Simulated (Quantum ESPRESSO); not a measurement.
# Pb: phonon dispersion

Lead (Pb) in the cubic space group Fm3̄m, with a = 4.889 Å. Frequencies computed with LDA in Quantum ESPRESSO by density-functional perturbation theory on 4 × 4 × 4 wavevectors (a plane-wave cutoff of 762 eV and 12 × 12 × 12 k-points), at the computed lattice constants.

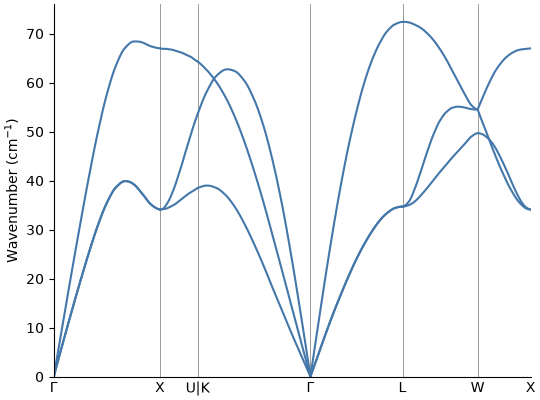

## Questions

1. Which of the acoustic branches coincide along a line from Γ?
2. How many atoms does the primitive cell hold, judging by the number of branches?
3. What do the slopes of the acoustic branches at Γ tell?
4. What is the highest frequency on the path, in cm⁻¹ and in meV?

## Answers

1. Along Γ–X, for example, the two lowest branches coincide: they are the transverse acoustic pair, which reaches 34.1 cm⁻¹ at X.
2. One: there are 3 branches, three for each atom.
3. The slopes of the acoustic branches next to Γ give speeds of sound towards X of 1.2 km/s for the two transverse waves and 1.9 km/s for the longitudinal one.
4. 72.4 cm⁻¹, which is 9.0 meV.

Measured cost of this study's runs, whether or not they are used above (LDA, Pb, 1 atom, k-mesh 12×12×12, cutoff 56 Ry, q-mesh 4×4×4), on shared hosts:

| program | run | hardware | wall time |
| --- | --- | --- | --- |
| Quantum ESPRESSO's ph.x | phonons by linear response | 4 MPI ranks of Intel Xeon Platinum 8488C (Sapphire Rapids) | 16 min |
| Quantum ESPRESSO's matdyn.x | phonon dispersion | 1 thread of Intel Xeon Platinum 8488C (Sapphire Rapids) | 0.65 s |

Each time is that of one step. Some steps read the files of earlier runs, which need not all be listed here.

[This study's Quantum ESPRESSO runs used version 7.5.]
